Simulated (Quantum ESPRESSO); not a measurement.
# AlN (wurtzite): which axis gives way under pressure?

Cell and atoms of wurtzite AlN are relaxed at set pressures, to see how each axis shrinks. The real crystal leaves this structure near 21 GPa (arxiv:cond-mat/0301045), so the highest rows describe a metastable cell.

Calculated with Quantum ESPRESSO 7.5, PBEsol, GBRV 1.5 ultrasoft potentials, cutoff 680 eV, Fermi–Dirac smearing 0.02 eV, k-mesh 10×10×6, no spin polarisation, no spin-orbit coupling.

Reference cell, relaxed at zero pressure with PBEsol (P6_3mc): a = 3.1145 Å, b = 3.1145 Å, c = 4.9881 Å, α = 90.00°, β = 90.00°, γ = 120.00°.

```csv
atom,x,y,z
Al,0.3333,0.6667,0.0009
Al,0.6667,0.3333,0.5009
N,0.6667,0.3333,0.1191
N,0.3333,0.6667,0.6191
```

| P (GPa) | a (Å) | c (Å) | c/a |
| --- | --- | --- | --- |
| −4.01 | 3.1347 | 5.0269 | 1.6036 |
| 0.00 | 3.1145 | 4.9881 | 1.6016 |
| 5.00 | 3.0916 | 4.9435 | 1.5990 |
| 10.01 | 3.0711 | 4.9017 | 1.5961 |
| 15.03 | 3.0524 | 4.8627 | 1.5931 |
| 30.02 | 3.0056 | 4.7561 | 1.5824 |

**Question.** Give the linear compressibility of each axis at zero pressure, and the edges at 20.02 GPa, a row left out above.

Least squares with l = l0 + l1 P + l2 P² gives for a: l0 = 3.1148 Å, l1 = −4.730e−3 Å/GPa, l2 = 3.65e−5 Å/GPa², so β = −l1/l0 = 1.519 × 10⁻³ GPa⁻¹ and the withheld edge is 3.0347 Å. The run itself gives 3.0354 Å, so the estimate misses by 0.0007 Å, more than the largest misfit of the fitted rows (0.0005 Å).

Least squares with l = l0 + l1 P + l2 P² gives for c: l0 = 4.9887 Å, l1 = −9.152e−3 Å/GPa, l2 = 4.69e−5 Å/GPa², so β = −l1/l0 = 1.834 × 10⁻³ GPa⁻¹ and the withheld edge is 4.8243 Å. The run itself gives 4.8258 Å, so the estimate misses by 0.0015 Å, more than the largest misfit of the fitted rows (0.0009 Å).

The compressibilities add to the volume compressibility, 2β_a + β_c = 4.872 × 10⁻³ GPa⁻¹, or B0 ≈ 205 GPa; a parabola over so wide a range errs a few per cent to the stiff side. The c axis is the softest, 1.2 times as compressible as a.

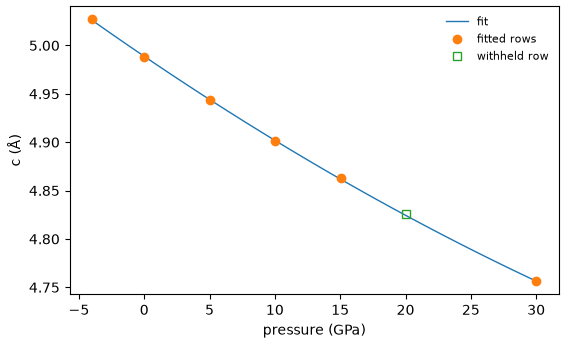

The fitted law, the rows behind it and the withheld row.

Measured cost of this study's runs, whether or not they are used above (Quantum ESPRESSO's pw.x, PBEsol, AlN, 4 atoms, k-mesh 10×10×6, cutoff 680.3 eV), all on 4 MPI ranks of Arm Neoverse V2, shared host:

| run | runs | wall time |
| --- | --- | --- |
| cell relaxation | 1 | 12 s |
| cell relaxation, bands at fixed density and linear response | 7 | 48 to 64 s each |

[Logs are printed without paths, hosts, clocks, repeated set-up lines and the standing remarks that a program may print on its own settings, such as how far it seeks lower states.]
